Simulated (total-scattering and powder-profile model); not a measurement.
# Peak widths in the powder pattern of Mg₃Au: size and strain

Mg₃Au in the trigonal space group P3̄c1; a = 8.040 Å and c = 8.460 Å. The lines were simulated for Cu Kα₁ and Kα₂ radiation with everything equal but the crystallites: large ones, ones of 100 nm and 8 nm, and ones with a microstrain of 0.2 %. The left panel shows the shape that the simulation gives one line, without its neighbours; the right one shows the widths of all lines. All widths are those of the Kα₁ line alone; the Kα₂ line beside it widens the peak that is measured.

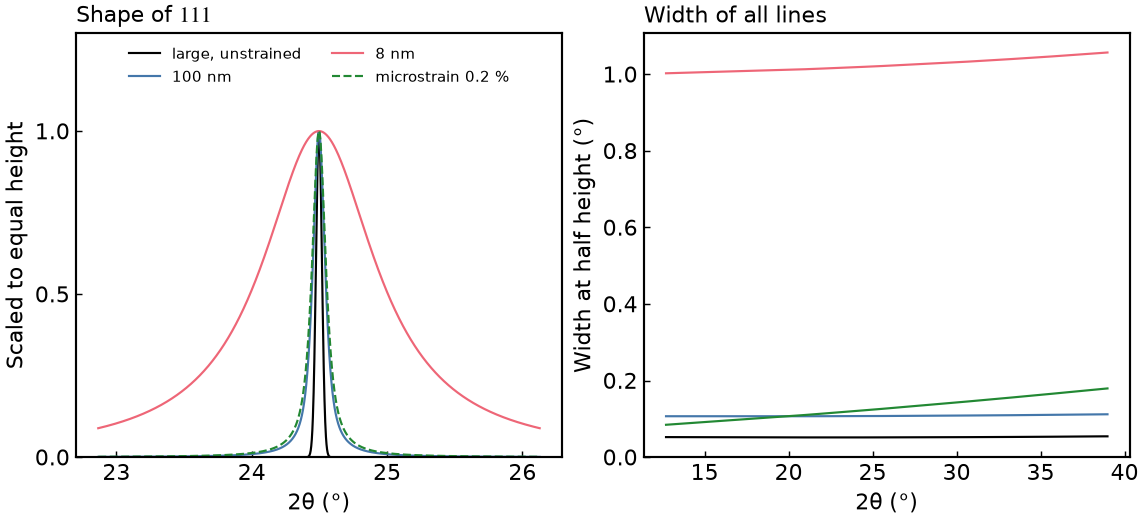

(111) at 24.5° is 0.052° wide for large, unstrained crystallites, which is the instrument's share, and 1.019° for crystallites of 8 nm. Scherrer's formula D = 0.9λ/(β cos θ), with the difference of 0.968° as β, gives 8.4 nm, close to the 8 nm put in. Microstrain, a spread of the lattice constants, broadens lines by 4ε tan θ and so acts most at high angles (0.085° to 0.179° wide over this range at 0.2 %), while the size broadens them by 1/cos θ, nearly evenly at low angles. That difference tells the two apart.
